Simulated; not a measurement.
# Thermal expansion of CdS

Greenockite (CdS), hexagonal, space group P6₃mc (No. 186); a = 4.074 Å and c = 6.638 Å. Computed with LDA phonons from the program in the quasi-harmonic approximation.

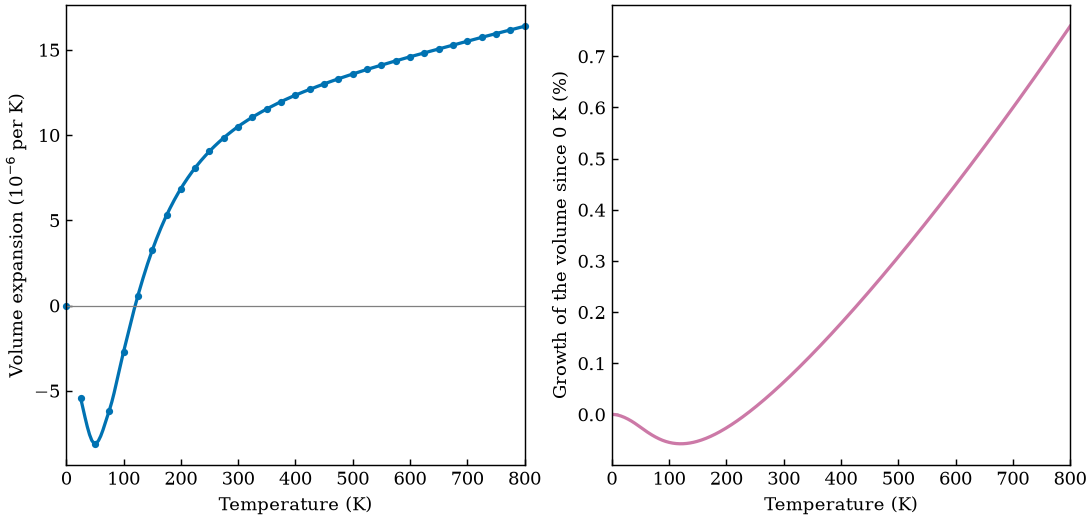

At 300 K the volume grows by 10.5 × 10⁻⁶ per kelvin. Below about 120 K the coefficient is negative: there the crystal contracts as it warms. From 0 to 800 K the volume grows by 0.76 % in all. The quasi-harmonic approximation behind this lets the phonons depend on the volume and on nothing else, which fails near melting.

Measured cost: 5.6 min on 4 threads of Intel Xeon Platinum 8375C at 2.90GHz (Ice Lake), shared host (DFPT phonons, LDA, CdS, 4 atoms, k-mesh 9×9×4, cutoff 420 eV, q-mesh 3×3×2).
